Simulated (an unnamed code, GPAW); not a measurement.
# Polarisability and absorbance of two-dimensional CrTeSe (model structure)

A sheet has no bulk dielectric constant, so the results for CrTeSe (model structure) are given per area. The cell was made here by substitution or stacking, whether or not such a phase is known. The cell is first relaxed with the unnamed code.

Program: GPAW 26.7.0. Level of theory: DFT, LDA, plane-wave PAW (GPAW data sets), scalar-relativistic, RPA, optical limit. Results are calculated unless marked as measured.

## (1) The structure

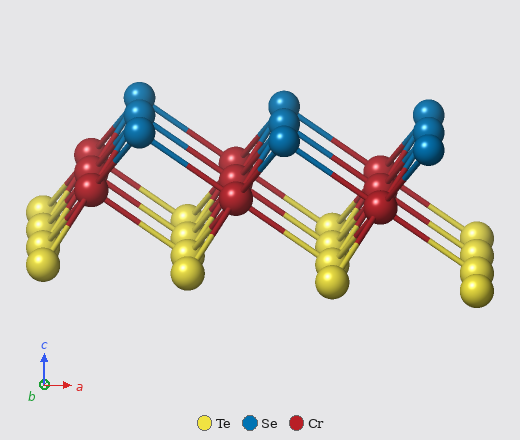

Start, viewed nearly edge on; tellurium yellow, selenium blue, chromium red. 3×3×1 cells are drawn. Bonds to atoms that aren't drawn are left out. Some periodic images of atoms are drawn too.

The cell holds 3 atoms: 1 Te, 1 Se and 1 Cr. Its edges and angles: a = 3.712 Å, b = 3.712 Å, c = 29.707 Å, α = 90.0°, β = 90.0°, γ = 120.0°. The Te of the upper face replaced by Se in a single layer of CrTe2. Vacuum lies along c. The height across the vacuum is the one that the program set for its solve, not the one typed.

## (2) Relaxation

The structure was built or cut out here, so it is relaxed before any spectrum is computed.

This step: DFT, LDA, plane-wave PAW, default files, scalar-relativistic, relaxation (unnamed code).

Contents of input.yaml:

```yaml
crystal:
  lattice:
    - [3.7124528293, 2.9e-09, 0.0]
    - [-1.8562264172, 3.2150784591, 0.0]
    - [0.0, 0.0, 19.07343433]
  atoms:
    - { symbol: Te, position: [0.0, 0.0, 0.42257662] }
    - { symbol: Se, position: [0.6666666667, 0.3333333333, 0.57742338] }
    - { symbol: Cr, position: [0.3333333333, 0.6666666667, 0.5], spin: 3.0 }
  periodic: [true, true, false]
magnetization:
  spin_polarized: true
kpoints:
  mp_grid: { grid: [7, 7, 1] }
scf:
  occupations: { method: fermi_dirac, width: 0.05 }
hamiltonian:
  xc: lda
output:
  forces: true
  stress: true
relax:
  f_tol: 0.02
  max_steps: 50
  cell: {}
```

Command:

```
dft run input.yaml --threads 1 --pin off --max-ram 4096MiB --backend cpu --events-out ev --progress --plain --runs-dir out
```

Numbers of over 12 decimals in the logs are rounded to 6 here.

The program printed:

```text
Warning: crystal.periodic: the lattice vector that does not repeat stood 0.000° off the slab's normal, 19.073 Å along it as the deck builds it. The run solves the slab on a vector along the normal, 29.707 Å long, with every atom where it was (on the deck's vector they left 16.12 Å outside them, and the widest stretch free of ions among them is 1.48 Å). A fractional position that the run reports is one of the run's ce [...]
crystal.periodic: the lattice vector that does not repeat stood 0.000° off the slab's normal, 19.073 Å along it as the deck builds it. The run solves the slab on a vector along the normal, 29.707 Å long, with every atom where it was (on the deck's vector they left 16.12 Å outside them, and the widest stretch free of ions among them is 1.48 Å). A fractional position that the run reports is one of the run's cell, which [...]
Engine: dft, aarch64-unknown-linux-gnu
Pseudopotentials: kind: paw
Pseudopotential: Te, paw, valence charge 16, recommended cutoff 420 eV (normal), Te.paw
Pseudopotential: Se, paw, valence charge 16, recommended cutoff 420 eV (normal), Se.paw
Pseudopotential: Cr, paw, valence charge 14, recommended cutoff 420 eV (normal), Cr.paw
Functional definition: SPW92
  exchange = slater_x
  correlation = pw_c
Crystal: 3 atoms, lattice volume = 354.577 Å³
Basis set: ecut = 420 eV, 6963 PW (Γ)
Bands: 30, of which v1, the nominal top of the filled ones, is band 23 counted from 1 (22 counted from 0)
Symmetry: 6 space group operations
Space group: P3m1 (ITA 156), of the structure as read, at distance tolerance 7.1e-5 Å
Magnetic group: BNS 156.49 (UNI 1279), of the structure as read, at distance tolerance 7.1e-5 Å
k-points: 8 of 49 (time reversal used)
Non-local potential: Te, projectors of the file, l = 0: 2, l = 1: 2, l = 2: 2, l = 3: 2
Non-local potential: Se, projectors of the file, l = 0: 2, l = 1: 2, l = 2: 3, l = 3: 1
Non-local potential: Cr, projectors of the file, l = 0: 3, l = 1: 2, l = 2: 3, l = 3: 1
PAW form: soft (Blöchl's): semilocal exchange-correlation on the pseudo side does not see the compensation charge
PAW frozen core: Te, regenerated for the run's functional, and the local potential with it (the file was generated under x = pbe(κ = 0.804, μ = 0.219515), c = pbe(β = 0.066725))
PAW frozen core: Se, regenerated for the run's functional, and the local potential with it (the file was generated under x = pbe(κ = 0.804, μ = 0.219515), c = pbe(β = 0.066725))
PAW frozen core: Cr, regenerated for the run's functional, and the local potential with it (the file was generated under x = pbe(κ = 0.804, μ = 0.219515), c = pbe(β = 0.066725))
PAW one-centre angular grid: Te, 590 points (default); XC on 64 Gauss nodes
PAW one-centre angular grid: Se, 590 points (default); XC on 64 Gauss nodes
PAW one-centre angular grid: Cr, 590 points (default); XC on 64 Gauss nodes
Initial density: superposition of atomic densities (neutral atoms: chi_scale 0, normalization atom)
Starting moments: Σ|m| = 3 μB on 1 of 3 sites
Initial wavefunctions: pseudopotential atomic-orbital guess
Functional: x = slater, c = lda
SCF iter   1: F=—  HF=-15534.549816 eV  |F-HF|=—  |Δ(HF+E_count)|=         —  Δρ=2.56e-2 (↑2.56e-2 ↓1.61e-2)  dr2=6.54e0  dr2_m=1.89e-1  M=2.095 μB ∫|m|=2.856 μB  β_m=0.30  ethr=3.10e-3  ⟨swp⟩=16.1  Hψ=3441  notcnv=0
Mixer restart at iter 1: flushing history
preconditioner: auto → LDOS  [metal: Δε(μ)=0.042 eV  Ē_g=8.457 eV  σ=0.050 eV  W_gap=0.20  n_scr=18 (ndim 8)  ℏωp=8.4 eV  f_vac=0.763  D(μ)=2.98/eV (n_scr^D=10)]
spin=Collinear: LDOS preconditioning applied to the charge; magnetization (m = ρ↑ − ρ↓) channel mixes plain (no charge-response kernel on spin).
SCF iter   2: F=—  HF=-15533.729092 eV  |F-HF|=—  |Δ(HF+E_count)|=   8.21e-1  Δρ=1.27e-2 (↑1.27e-2 ↓1.13e-2)  dr2=2.46e0  dr2_m=5.43e-2  M=2.148 μB ∫|m|=2.932 μB  β_m=0.47  ethr=3.10e-3  ⟨swp⟩=3.4  Hψ=1025  notcnv=0  defer=31
SCF iter   3: F=—  HF=-15533.497223 eV  |F-HF|=—  |Δ(HF+E_count)|=   2.32e-1  Δρ=3.98e-3 (↑1.94e-3 ↓3.98e-3)  dr2=1.30e-1  dr2_m=1.67e-2  M=2.189 μB ∫|m|=3.029 μB  β_m=0.59  ethr=3.10e-3  ⟨swp⟩=2.9  Hψ=776  notcnv=0  defer=31
SCF iter   4: F=—  HF=-15533.510754 eV  |F-HF|=—  |Δ(HF+E_count)|=         —  Δρ=2.06e-3 (↑2.06e-3 ↓1.74e-3)  dr2=2.40e-3  dr2_m=1.12e-2  M=2.217 μB ∫|m|=3.152 μB  β_m=0.59  ethr=2.83e-4  ⟨swp⟩=3.1  Hψ=877  notcnv=0  defer=30
SCF iter   5: F=—  HF=-15533.510816 eV  |F-HF|=—  |Δ(HF+E_count)|=   6.22e-5  Δρ=7.98e-4 (↑7.98e-4 ↓6.87e-4)  dr2=4.93e-4  dr2_m=1.73e-3  M=2.211 μB ∫|m|=3.158 μB  β_m=0.76  ethr=5.23e-6  ⟨swp⟩=3.4  Hψ=989  notcnv=0  defer=30
SCF iter   6: F=—  HF=-15533.510952 eV  |F-HF|=—  |Δ(HF+E_count)|=   1.36e-4  Δρ=6.76e-5 (↑6.76e-5 ↓6.62e-5)  dr2=2.44e-5  dr2_m=8.52e-6  M=2.208 μB ∫|m|=3.163 μB  β_m=0.75  ethr=1.07e-6  ⟨swp⟩=3.2  Hψ=928  notcnv=0  defer=30
SCF iter   7: F=—  HF=-15533.510962 eV  |F-HF|=—  |Δ(HF+E_count)|=   1.03e-5  Δρ=1.96e-5 (↑1.47e-5 ↓1.96e-5)  dr2=4.66e-6  dr2_m=2.05e-7  M=2.207 μB ∫|m|=3.164 μB  β_m=0.73  ethr=5.30e-8  ⟨swp⟩=3.1  Hψ=939  notcnv=0  defer=30
SCF iter   8: F=—  HF=-15533.510967 eV  |F-HF|=—  |Δ(HF+E_count)|=   5.08e-6  Δρ=5.09e-6 (↑5.09e-6 ↓4.28e-6)  dr2=1.51e-7  dr2_m=3.12e-8  M=2.207 μB ∫|m|=3.164 μB  β_m=0.70  ethr=1.01e-8  ⟨swp⟩=2.8  Hψ=779  notcnv=0  defer=30
iter 9 did not close the SCF: its close was put off for the exchange–correlation potential of the local minority spin (scf_convergence_deferred on its scf_iter line)
SCF iter   9: F=-15533.510968 eV  HF=-15533.510968 eV  |F-HF|=6.71e-9  |Δ(HF+E_count)|=   4.41e-7  Δρ=9.56e-7 (↑9.56e-7 ↓8.39e-7)  dr2=1.66e-8  dr2_m=1.13e-9  M=2.207 μB ∫|m|=3.164 μB  β_m=0.76  ethr=2.17e-10  ⟨swp⟩=4.1  Hψ=2145  notcnv=0
SCF iter  10: F=-15533.510968 eV  HF=-15533.510968 eV  |F-HF|=2.38e-10  |Δ(HF+E_count)|=   2.05e-8  Δρ=2.29e-7 (↑2.29e-7 ↓1.57e-7)  dr2=2.39e-10  dr2_m=6.91e-11  M=2.207 μB ∫|m|=3.164 μB  ethr=3.62e-11  ⟨swp⟩=1.9  Hψ=1402  notcnv=0
SCF 1 converged in 10 iterations: F = -15533.510968 eV  dr2 = 2.39e-10
  greatest PAW one-centre occupation: 1.000 electrons in one spin orbital (limit 2), on the Cr atom at site 2 (counted from 0), in its partial waves of l = 0
relax step   1: F+E_penalty+E_count = -15533.51096769 eV  Δ(F+E_penalty+E_count) = +0.000e0 eV  max|allowed force component| = 1.902e0 eV/Å  Δτ_max = 0.0000 Å  P = -4.454 N/m  Ω = 354.577 Å³  fix = [c, alpha, beta]  reactions: c -0.000 N/m  (10 SCF iters, dr2 threshold 1.00e-7 eV, accepted)
Crystal: 3 atoms, lattice volume = 326.091 Å³
Basis set: ecut = 420 eV, 6273 PW (Γ)
[...]
SCF 3 converged in 9 iterations: F = -15534.009145 eV  dr2 = 9.59e-9
relax step   3: F+E_penalty+E_count = -15534.00914498 eV  Δ(F+E_penalty+E_count) = -2.874e-2 eV  max|allowed force component| = 4.053e-1 eV/Å  Δτ_max = 0.0671 Å  P = +0.524 N/m  Ω = 307.631 Å³  energy of the carried Pulay correction = +3.333e-3 eV  fix = [c, alpha, beta]  reactions: c +0.000 N/m  (9 SCF iters, dr2 threshold 3.00e-7 eV, accepted)
[...]
relax step   4: F+E_penalty+E_count = -15534.01622495 eV  Δ(F+E_penalty+E_count) = -7.080e-3 eV  max|allowed force component| = 7.340e-2 eV/Å  Δτ_max = 0.0247 Å  P = -0.100 N/m  Ω = 309.245 Å³  energy of the carried Pulay correction = +3.211e-3 eV  fix = [c, alpha, beta]  reactions: c -0.000 N/m  (7 SCF iters, dr2 threshold 3.00e-7 eV, accepted)
[...]
relax step   5: F+E_penalty+E_count = -15534.01650801 eV  Δ(F+E_penalty+E_count) = -2.831e-4 eV  max|allowed force component| = 2.507e-2 eV/Å  Δτ_max = 0.0087 Å  P = +0.063 N/m  Ω = 309.468 Å³  energy of the carried Pulay correction = +3.194e-3 eV  fix = [c, alpha, beta]  reactions: c +0.000 N/m  (6 SCF iters, dr2 threshold 3.00e-7 eV, accepted)
[...]
relax step   6: F+E_penalty+E_count = -15534.01654304 eV  Δ(F+E_penalty+E_count) = -3.503e-5 eV  max|allowed force component| = 6.150e-4 eV/Å  Δτ_max = 0.0021 Å  P = -0.013 N/m  Ω = 309.662 Å³  energy of the carried Pulay correction = +3.179e-3 eV  fix = [c, alpha, beta]  reactions: c -0.000 N/m  (6 SCF iters, dr2 threshold 3.93e-8 eV, accepted)
Initial wavefunctions: pseudopotential atomic-orbital guess (no wavefunctions were taken with the density)
iter 1 solved again at ethr=2.34e-6 eV; its pass at ethr=3.10e-3 eV (dr2=1.07e-3 eV) is discarded
SCF iter   1: F=—  HF=-15534.014470 eV  |F-HF|=—  |Δ(HF+E_count)|=         —  Δρ=3.53e-5 (↑3.53e-5 ↓3.46e-5)  dr2=5.90e-6  dr2_m=2.45e-7  M=2.323 μB ∫|m|=2.845 μB  β_m=0.65  ethr=2.34e-6  ⟨swp⟩=5.2  Hψ=4981  notcnv=0
eigensolver tolerance schedule: the retry pair's looser diagonalisation over-reported the residual by 181.06 of it (diagonalisation noise at 0.16 of the residual, at the tolerance the schedule requests for it); recorded, not acted on — ethr = c·dr2/N_el stays at c = 1.0e-1
preconditioner: auto → LDOS  [metal: Δε(μ)=0.096 eV  Ē_g=8.351 eV  σ=0.050 eV  W_gap=0.38  n_scr=14 (ndim 8)  ℏωp=9.0 eV  f_vac=0.763  D(μ)=1.79/eV (n_scr^D=8)]
spin=Collinear: LDOS preconditioning applied to the charge; magnetization (m = ρ↑ − ρ↓) channel mixes plain (no charge-response kernel on spin).
SCF iter   2: F=—  HF=-15534.014441 eV  |F-HF|=—  |Δ(HF+E_count)|=   2.94e-5  Δρ=2.15e-5 (↑2.15e-5 ↓1.46e-5)  dr2=3.02e-6  dr2_m=1.02e-7  M=2.323 μB ∫|m|=2.845 μB  β_m=0.54  ethr=1.28e-8  ⟨swp⟩=3.4  Hψ=1022  notcnv=0
SCF iter   3: F=—  HF=-15534.014440 eV  |F-HF|=—  |Δ(HF+E_count)|=   6.36e-7  Δρ=5.27e-6 (↑4.68e-6 ↓5.27e-6)  dr2=2.10e-7  dr2_m=5.34e-9  M=2.323 μB ∫|m|=2.845 μB  β_m=0.60  ethr=6.57e-9  ⟨swp⟩=3.1  Hψ=896  notcnv=0
SCF iter   4: F=—  HF=-15534.014440 eV  |F-HF|=—  |Δ(HF+E_count)|=   2.76e-7  Δρ=1.44e-6 (↑8.64e-7 ↓1.44e-6)  dr2=1.22e-8  dr2_m=8.52e-10  M=2.323 μB ∫|m|=2.845 μB  β_m=0.68  ethr=4.56e-10  ⟨swp⟩=2.6  Hψ=733  notcnv=0
SCF iter   5: F=—  HF=-15534.014441 eV  |F-HF|=—  |Δ(HF+E_count)|=   6.05e-8  Δρ=8.74e-7 (↑8.74e-7 ↓3.59e-7)  dr2=1.68e-9  dr2_m=8.82e-10  M=2.323 μB ∫|m|=2.845 μB  β_m=0.67  ethr=2.65e-11  ⟨swp⟩=3.4  Hψ=965  notcnv=0
SCF iter   6: F=—  HF=-15534.014441 eV  |F-HF|=—  |Δ(HF+E_count)|=   2.55e-9  Δρ=1.92e-7 (↑1.92e-7 ↓1.75e-7)  dr2=3.15e-10  dr2_m=6.94e-11  M=2.323 μB ∫|m|=2.845 μB  β_m=0.66  ethr=3.65e-12  ⟨swp⟩=3.7  Hψ=1098  notcnv=0
SCF iter   7: F=—  HF=-15534.014441 eV  |F-HF|=—  |Δ(HF+E_count)|=  3.42e-10  Δρ=1.23e-7 (↑1.23e-7 ↓3.41e-8)  dr2=3.60e-11  dr2_m=1.30e-11  M=2.323 μB ∫|m|=2.845 μB  β_m=0.64  ethr=1.00e-12  ⟨swp⟩=3.3  Hψ=933  notcnv=0
SCF iter   8: F=—  HF=-15534.014441 eV  |F-HF|=—  |Δ(HF+E_count)|=  5.82e-11  Δρ=2.54e-8 (↑2.54e-8 ↓1.08e-8)  dr2=2.20e-12  dr2_m=3.74e-13  M=2.323 μB ∫|m|=2.845 μB  β_m=0.62  ethr=1.00e-12  ⟨swp⟩=1.3  Hψ=496  notcnv=0
SCF iter   9: F=-15534.014441 eV  HF=-15534.014441 eV  |F-HF|=3.82e-11  |Δ(HF+E_count)|=  1.46e-11  Δρ=1.76e-8 (↑1.71e-8 ↓1.76e-8)  dr2=5.32e-12  dr2_m=1.16e-14  M=2.323 μB ∫|m|=2.845 μB  ethr=1.00e-12  ⟨swp⟩=7.2  Hψ=2430  notcnv=0
SCF 7 converged in 9 iterations: F = -15534.014441 eV  dr2 = 5.32e-12
relax step   7: F+E_penalty+E_count = -15534.01444055 eV  Δ(F+E_penalty+E_count) = +2.102e-3 eV  max|allowed force component| = 7.147e-4 eV/Å  Δτ_max = 0.0000 Å  P = -0.032 N/m  Ω = 309.662 Å³  fix = [c, alpha, beta]  reactions: c -0.000 N/m  stress off target by 3.17e-2 N/m on what of the cell is left free  SCF on the basis re-selected at this cell (its energy is not comparable with the rows above)  (9 SCF iters)
basis re-selected at this cell: Δ(F+E_penalty+E_count) = +2.102e-3 eV, ΔP = -0.019 N/m vs the last step (what re-selecting the basis moved, of the pressure what is left beyond the Pulay correction that the steps carried, after the strain that the cell walked since its last selection, with what the two solves' SCF thresholds leave and, on support functions, any second-order correction that the steps lacked; it is no measure of the basis error at this ecutwfc). The dense FFT grid was sized anew with the basis: this SCF ran on 24×24×200 points, the steps before it on 25×25×200, so part of this shift can come from that change (see relax.cell in the input reference). [rest of the remark cut]
SCF converged after 9 iterations
Magnetization: 2.3235 μB (24.1617 up, 21.8383 down)
Absolute magnetization: 2.8419 μB (∫|ρ↑−ρ↓|, with the PAW one-centre terms)
Spin contamination: 0.1397 ħ² per cell (⟨S²⟩ above its minimum at these occupations)
Per-site moments (μB) at R_I (Å): [(-0.099016, 1.107215), (-0.064184, 0.985601), (2.256316, 0.985601)]
Free energy (F): -15534.014441 eV
Harris-Foulkes:  -15534.014441 eV  (|F-HF|=3.82e-11)
Internal energy: -15533.999567 eV  (E = F + TS)
E sigma→0 (E₀):  -15534.007004 eV
Entropy (-TS):   -0.014873 eV (-4.958 meV/atom)
Fermi energy:    -5.222836 eV
--- Per-component energies (eV) ---
  E_band       = -1562.574912
  E_kinetic    = 645.976860
  E_local      = -112271.148354  (includes V_loc(G=0)·N_el)
  E_nonlocal   = -807.040467
  E_hartree    = 55831.616046
  E_xc         = -366.054742
  E_vxc        = -381.157887  (∫ρ·V_xc dr)
  E_paw        = -7480.371138  (= ΣΔE_a)
  E_vpaw       = -412.436472  (= ΣTr[D̂ρ^β])
  E_aug_tail   = -0.000453  (compensation charges beyond the density's cutoff)
  E_ewald      = 48909.761533
  E_core_change = 3.261148  (= ΣΔE_core)
  E_smearing   = -0.014873  (= −TS)
  E_closure    = 0.000000  (closes the sum)
  Σ components = -15534.014441   (vs F -15534.014441, Δ=0.00e0)
--- Forces (eV/Å), atoms counted from 1 ---
  atom   1  Te    -0.00000000    -0.00000000     0.00070699
  atom   2  Se     0.00000000     0.00000000     0.00056519
  atom   3  Cr     0.00000000    -0.00000000    -0.00043592
  max |Σ_I F_I| component: 8.36e-4 eV/Å
--- 2D stress c σ (N/m, compression-positive) ---
       -0.031722      -0.000000      -0.000000
        0.000000      -0.031722       0.000000
       -0.000000       0.000000      -0.000000
  P = ½ c Tr σ = -0.0317 N/m
--- Relaxed structure (6 steps of the walk, 6 accepted, 1 SCFs on fresh bases) ---
  F+E_penalty+E_count = -15534.01444055 eV   max|allowed force component| = 7.147e-4 eV/Å   (the final SCF, on the basis selected at the relaxed cell)
  cell:  # Å, volume = 309.6621 Å³
    - [3.469364, 2.7308970902904246e-9, 0]
    - [-1.734682, 3.004558, 0]
    - [0, 0, 29.706919]
  atoms:
    - { symbol: Te, position: [0, 0, 0.266313] }
    - { symbol: Se, position: [0.666667, 0.333333, 0.370308] }
    - { symbol: Cr, position: [0.333333, 0.666667, 0.326460] }
```

Run time: 2.1 min. Hardware: 1 thread of Arm Neoverse V1, shared host; peak memory 0.57 GiB.

With the open boundary the program solves in a cell lengthened to 29.7 Å along the normal; volumes below are of that cell.

Step by step:

```
step  energy less that of the first step (eV)  largest force component (eV/Å)  volume (Å³)
   1                                   0.0000                          1.9016       354.58
   2                                  -0.4694                          0.2505       326.09
   3                                  -0.4982                          0.4053       307.63
   4                                  -0.5053                          0.0734       309.25
   5                                  -0.5055                          0.0251       309.47
   6                                  -0.5056                          0.0006       309.66
  7*                                  -0.5035                          0.0007       309.66
```

Relaxation steps marked * repeat the geometry before them on a plane-wave basis chosen anew for their cell, so energy and pressure can jump there.

The run keeps the 6 symmetry operations that it works with, so distortions that break them were not tested.

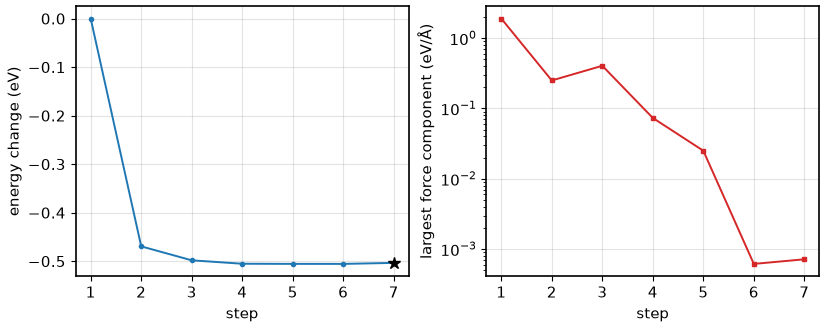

Energy and largest force along the relaxation. Stars mark steps on a basis chosen anew.

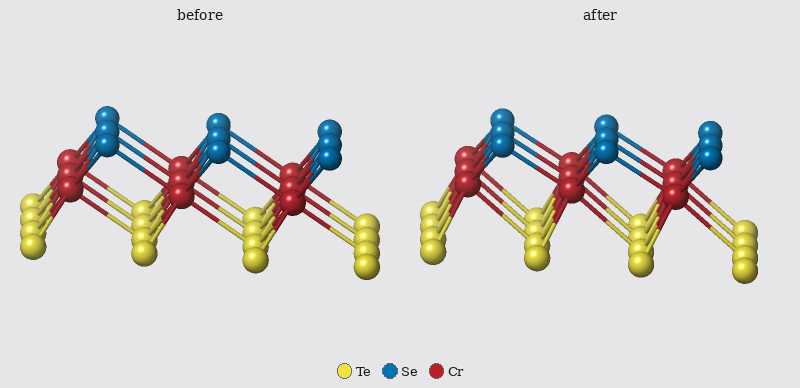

Before and after, at one scale. Bonds to atoms that aren't drawn are left out.

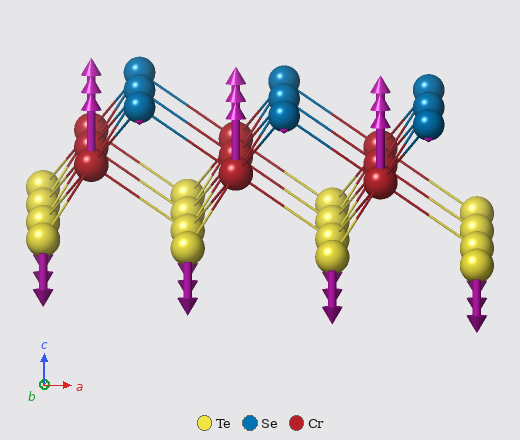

Displacements in the relaxation, exaggerated, measured against the changing cell; the longest in the cell stands for 0.16 Å. Bonds to atoms that aren't drawn are left out. 3×3×1 cells are drawn. Some periodic images of atoms are drawn too.

```
cell as run  before  after  change
      a (Å)   3.712  3.469  -6.5 %
      b (Å)   3.712  3.469  -6.5 %
```

The atoms that moved most (Å, along periodic axes as changes of fractional coordinates times the final cell, across vacuum about the mean position):

```
atom     dx     dy      dz  length
 Cr3  0.000  0.000   0.161   0.161
 Te1  0.000  0.000  -0.149   0.149
 Se2  0.000  0.000  -0.013   0.013
```

The relaxed structure:

```xyz
3
Lattice="3.4694 0.0000 0.0000 -1.7347 3.0046 0.0000 0.0000 0.0000 29.7069" Properties=species:S:1:pos:R:3
Te    0.0000    0.0000    7.9113
Se    1.7347    1.0015   11.0007
Cr    0.0000    2.0030    9.6981
```

The relaxation ends with a largest force component of 7.2e-4 eV/Å.

[end of part 1 of 3]

[Machine, clock and banner lines and Python warnings are left out of the logs.]

[Logs are printed without paths, hosts, clocks, repeated set-up lines and the standing remarks that a program may print on its own settings, such as how far it seeks lower states.]

[Hosts, paths, dates, database ids (printed as entryN), source tags and the programs' standing remarks are cut or masked in the printed files.]
